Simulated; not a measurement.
# The crystal structure of WC

WC, orthorhombic, space group Ibam (No. 72); a = 4.387 Å, b = 8.761 Å and c = 4.281 Å. Cell and atoms were relaxed with PBEsol.

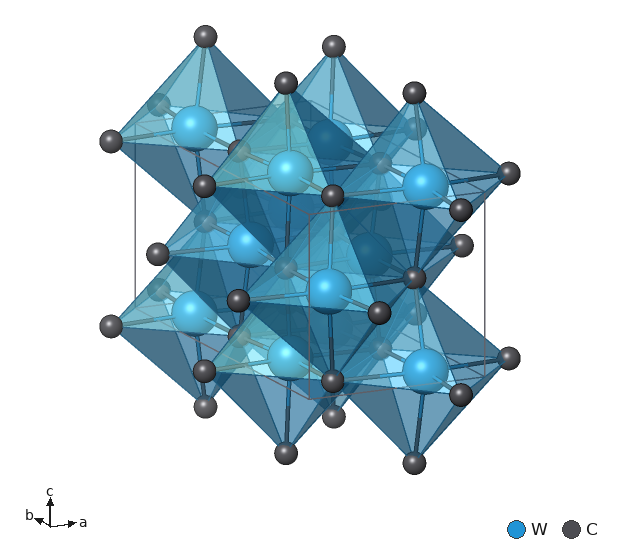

The W atoms sit inside the shaded polyhedra. The frame is the conventional cell. Atoms beyond the cell are drawn where they complete the neighbours of those inside.

Each W has six C neighbours, 2.16–2.23 Å away, at the corners of a distorted octahedron. The WC₆ octahedra share edges and corners with one another. Each C is bound to six W. The bonds link all atoms into one three-dimensional net.

The conventional cell holds 8 formula units in 164.6 Å³, which makes a density of 15.81 g/cm³. Whether WC takes this structure at room conditions isn't tested here.

Measured cost: 92 s on 4 threads of Arm Neoverse V2, shared host (cell relaxation, PBEsol, WC, 8 atoms, k-mesh 8×8×8, cutoff 420 eV).
